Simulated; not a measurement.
# BH₄ (doublet): the correlation ladder at distance H1–H2 along a hydrogen transfer = 0.890 Å, cc-pVDZ, part 2 of 2

Gaussian basis; cc-pVDZ, core rule «outside noble gas», up to 1 orbitals frozen. The steps go on from the part before.

## 13. CASSCF and MRCISD+Q, 7 electrons in 8 orbitals

File in.yaml:

```yaml
crystal:
  periodic: [false, false, false]
  atoms:
    - {symbol: H, position_ang: [-2.221768, 0.000000, 0.000000]}
    - {symbol: H, position_ang: [-1.331768, 0.000000, 0.000000]}
    - {symbol: B, position_ang: [0.199232, 0.000000, 0.000000]}
    - {symbol: H, position_ang: [0.708305, 0.000000, 1.077008]}
    - {symbol: H, position_ang: [0.708305, 0.000000, -1.077008]}
basis:
  gaussian: {orbitals: cc-pVDZ}
magnetization: {spin_polarized: false, initial_magnetization: 1}
correlation: {method: fic_mrcisd_q, electrons: outside_noble_gas, active_space: {window: {electrons: 7, orbitals: 8}, shells: [{species: B, l: s, shell: 2}, {species: B, l: p, shell: 2}, {species: H, l: s, shell: 1}]}}
```

Command:

```console
$ dft run in.yaml --threads 1 --pin off --events-out ev --progress --plain --max-ram 4096MiB --backend cpu
```

The program printed (excerpt; [...] marks lines left out):

```text
Functional definition: HF
  name "HF"
  cite "Fock, Z. Phys. 61, 126 (1930) doi:10.1007/BF01340294"
  parent pbe
[...]
592 factors; integrals over basis functions are off by at most 2.5e-7 eV
[...]
mean field -730.49215528 eV, -26.8450915613 hartree, gradient 2.2e-6 eV, S^2 0.750000; 6 other end points of the search recorded, 0 dependent functions left out
reference -730.49215528 eV, -26.8450915613 hartree; 5, 4 occupied and 29, 30 virtual orbitals, 592 factors
state -732.12365196 eV, -26.9050479581 hartree
contracted CI cycle   1: correlation 0.00000000 eV, 0.0000000000 hartree, residual 1.18e1 eV
contracted CI cycle   2: correlation -2.00814745 eV, -0.0737980577 hartree, residual 2.56e0 eV
contracted CI cycle   3: correlation -2.09974209 eV, -0.0771640985 hartree, residual 5.28e-1 eV
contracted CI cycle   4: correlation -2.10370151 eV, -0.0773096046 hartree, residual 1.20e-1 eV
contracted CI cycle   5: correlation -2.10389387 eV, -0.0773166738 hartree, residual 2.69e-2 eV
contracted CI cycle   6: correlation -2.10390327 eV, -0.0773170190 hartree, residual 5.94e-3 eV
contracted CI cycle   7: correlation -2.10390371 eV, -0.0773170354 hartree, residual 1.29e-3 eV
state -732.12365196 eV, -26.9050479581 hartree; corrected -734.30721804 eV, -26.9852925315 hartree
Total energy: -734.30721804 eV, -26.9852925315 hartree
Checks for a lower state left out: starts, orbital_swaps
```

It took 3 s on 1 thread of AMD EPYC 7R13, shared host.

From the report: 990 determinants; active occupations 1.98, 1.98, 1.97, 1.00, 0.03, 0.02, 0.02, 0.01.

## 14. CASSCF and NEVPT2, 7 electrons in 8 orbitals

Changes to in.yaml since step 13:

```diff
@@ -11,2 +11,2 @@
 magnetization: {spin_polarized: false, initial_magnetization: 1}
-correlation: {method: fic_mrcisd_q, electrons: outside_noble_gas, active_space: {window: {electrons: 7, orbitals: 8}, shells: [{species: B, l: s, shell: 2}, {species: B, l: p, shell: 2}, {species: H, l: s, shell: 1}]}}
+correlation: {method: sc_nevpt2, electrons: outside_noble_gas, active_space: {window: {electrons: 7, orbitals: 8}, shells: [{species: B, l: s, shell: 2}, {species: B, l: p, shell: 2}, {species: H, l: s, shell: 1}]}}
```

Same command.

The program printed:

```text
Functional definition: HF
  name "HF"
  cite "Fock, Z. Phys. 61, 126 (1930) doi:10.1007/BF01340294"
  parent pbe
  exchange = exact_x
  correlation = 0
592 factors; integrals over basis functions are off by at most 2.5e-7 eV
mean field evaluation 1: about -729.8695 eV, gradient 9.4e0 eV
mean field evaluation 2: about -729.8692 eV, gradient 9.4e0 eV
mean field evaluation 4: about -730.4895 eV, gradient 6.2e-1 eV
mean field evaluation 8: about -730.4922 eV, gradient 5.1e-4 eV
mean field evaluation 16: about -729.6285 eV, gradient 5.4e-6 eV
mean field evaluation 32: about -729.6285 eV, gradient 5.4e-6 eV
mean field -730.49215528 eV, -26.8450915613 hartree, gradient 2.2e-6 eV, S^2 0.750000; 6 other end points of the search recorded, 0 dependent functions left out
reference -730.49215528 eV, -26.8450915613 hartree; 5, 4 occupied and 29, 30 virtual orbitals, 592 factors
state -732.12365196 eV, -26.9050479581 hartree
state -732.12365196 eV, -26.9050479581 hartree; corrected -733.69777183 eV, -26.9628957966 hartree
Total energy: -733.69777183 eV, -26.9628957966 hartree
Checks for a lower state left out: starts, orbital_swaps
```

Wall time 2.1 s (1 thread of AMD EPYC 7R13, shared host).

From the report: 990 determinants; active occupations 1.98, 1.98, 1.97, 1.00, 0.03, 0.02, 0.02, 0.01.

## 15. Full CI

Changes to in.yaml since step 14:

```diff
@@ -11,2 +11,2 @@
 magnetization: {spin_polarized: false, initial_magnetization: 1}
-correlation: {method: sc_nevpt2, electrons: outside_noble_gas, active_space: {window: {electrons: 7, orbitals: 8}, shells: [{species: B, l: s, shell: 2}, {species: B, l: p, shell: 2}, {species: H, l: s, shell: 1}]}}
+correlation: {method: fci, electrons: outside_noble_gas}
```

Command:

```console
$ dft run in.yaml --threads 2 --pin off --events-out ev --progress --plain --max-ram 24576MiB --backend cuda --devices 0, --max-vram 18GiB
```

The program printed (excerpt; [...] marks lines left out):

```text
Functional definition: HF
  name "HF"
  cite "Fock, Z. Phys. 61, 126 (1930) doi:10.1007/BF01340294"
  parent pbe
[...]
592 factors; integrals over basis functions are off by at most 2.5e-7 eV
[...]
mean field -730.49215528 eV, -26.8450915613 hartree, gradient 2.2e-6 eV, S^2 0.750000; 6 other end points of the search recorded, 0 dependent functions left out
[...]
determinant -730.49215528 eV, -26.8450915613 hartree, with singles and doubles -734.24055714 eV, -26.9828427888 hartree
determinant -729.62853778 eV, -26.8133542036 hartree, with singles and doubles -733.47255929 eV, -26.9546193883 hartree
1 core orbitals not correlated: weight in the atoms' cores, before any rotation towards them, 1.000 or more for the frozen orbitals, at most 0.000 for the correlated occupied ones
reference -730.49215528 eV, -26.8450915613 hartree; 4, 3 occupied and 29, 30 virtual orbitals, 592 factors
state -734.31419690 eV, -26.9855490000 hartree
Total energy: -734.31419690 eV, -26.9855490000 hartree
```

Wall time 32 s (1 × H100 (card shared with other runs) with 2 threads of AMD EPYC 7R13, shared host); peak host memory 0.9 GiB.

From the report: 55,991,320 determinants, symmetry A1.

## 16. How many determinants matter

Natural occupations of the FCI state about the gap (report; correlated orbitals 1 to 10): 1.959, 1.956, 1.952, 0.990, 0.028, 0.020, 0.018, 0.018, 0.009, 0.009. The count of effectively unpaired electrons, Σ n²(2 − n)², is 1.03; a single determinant of this spin has 1.

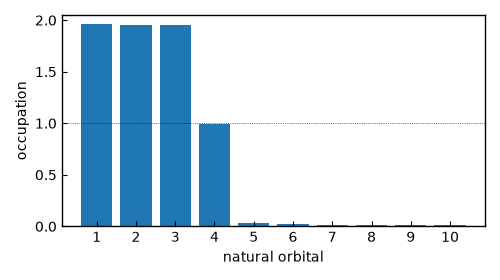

Natural occupations of the FCI state.

## 17. The ladder

The yardstick is full CI for this spin, exact in this basis with these frozen cores. Rows without a time come out of other runs: HF, MP2 and CCSD of CCSD(T), CCSDT of CCSDT(Q), CASSCF and MRCISD of the multireference runs.

Differences are taken before rounding.

```csv
method,energy from the lowest RHF (meV),from FCI (meV),time
RHF,0.0,+3822.0,
UHF,-222.8,+3599.3,
RMP2,-2970.4,+851.7,
UMP2,-2953.3,+868.8,
CISD,-3598.9,+223.1,0.64 s
RCCSD,-3748.4,+73.6,
UCCSD,-3751.4,+70.7,
RCCSD(T),-3805.9,+16.1,0.76 s
UCCSD(T),-3805.4,+16.7,0.73 s
BCCD(T),-3805.5,+16.6,0.95 s
RCCSDT,-3820.2,+1.8,
UCCSDT,-3820.4,+1.6,
RCCSDT(Q),-3821.7,+0.4,4.5 s
UCCSDT(Q),-3821.8,+0.2,4.3 s
RCCSDTQ,-3822.0,+0.1,24 s (GPU)
UCCSDTQ,-3822.1,-0.1,25 s (GPU)
CASSCF pair,-656.9,+3165.1,
NEVPT2 pair,-3041.4,+780.7,0.45 s
CASSCF valence,-1631.5,+2190.5,
NEVPT2 valence,-3205.6,+616.4,2.1 s
MRCISD valence,-3735.4,+86.6,
MRCISD+Q valence,-3815.1,+7.0,3 s
FCI,-3822.0,0,32 s (GPU)
```

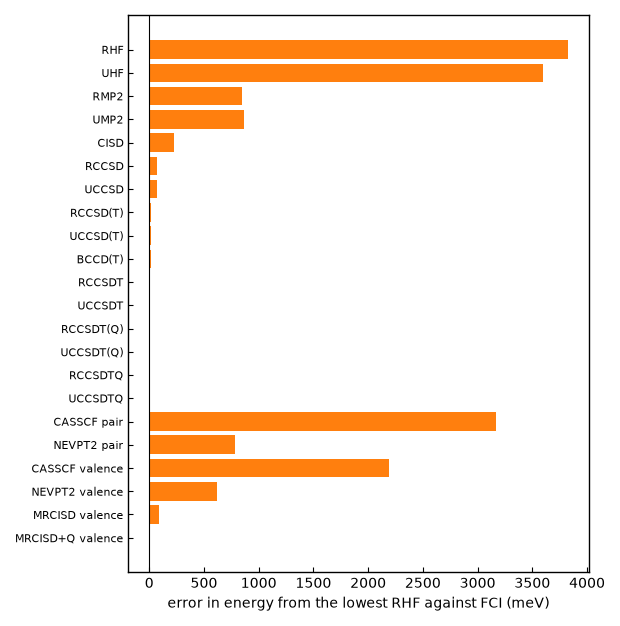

Deviations from FCI, method by method.

Some runs used a GPU and others CPU threads alone; cost is compared among the CPU runs only.

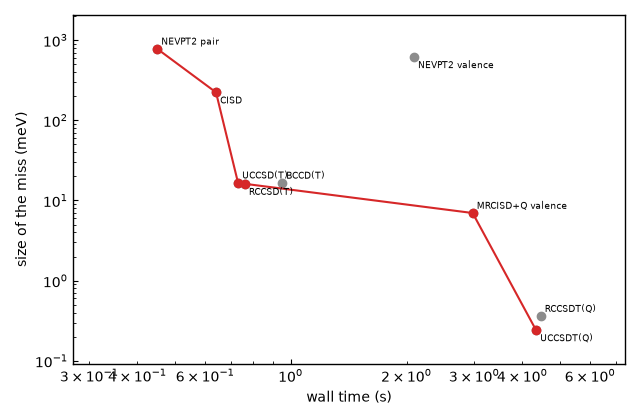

Miss against cost. Red marks the levels that no quicker level drawn beats. Times are from a shared host.

Not comparable, so not listed: CASSCF and MRCISD+Q, 3 electrons in 3 orbitals (they don't share determinant, frozen orbitals or solution with the rows shown, or repeat one).

## 18. Summary of results

This closing draws on all 2 parts.

| quantity | value |
| --- | --- |
| FCI below the RHF energy | -3.8220 eV |
| RMP2 from FCI | +851.7 meV |
| UMP2 from FCI | +868.8 meV |
| RCCSD from FCI | +73.6 meV |
| RCCSD(T) from FCI | +16.1 meV |
| UCCSD(T) from FCI | +16.7 meV |
| RCCSDT(Q) from FCI | +0.4 meV |
| UCCSDT(Q) from FCI | +0.2 meV |
| NEVPT2 pair from FCI | +780.7 meV |
| NEVPT2 valence from FCI | +616.4 meV |
| MRCISD+Q valence from FCI | +7.0 meV |
| levels within 1 kcal/mol (43 meV) | RCCSD(T), UCCSD(T), BCCD(T), RCCSDT, UCCSDT, RCCSDT(Q), UCCSDT(Q), RCCSDTQ, UCCSDTQ, MRCISD+Q valence |
| T1 diagnostic | 0.022 |
| effectively unpaired electrons | 1.03 |

In words: RCCSD(T) misses by +16.1 meV, 0.4 % of the correlation energy. One determinant dominates. Of the multireference levels listed MRCISD+Q valence comes nearest in total energy (+7.0 meV), which doesn't show that its space is the better one. These misses are within one basis, not against nature; the frozen cores of restricted and unrestricted runs differ, which can shift their rows.

For cost: UCCSDT(Q) gets within 0.2 meV in 4.3 s; the quickest level in the cost chart, NEVPT2 pair, takes 0.45 s and misses by 780.7 meV.
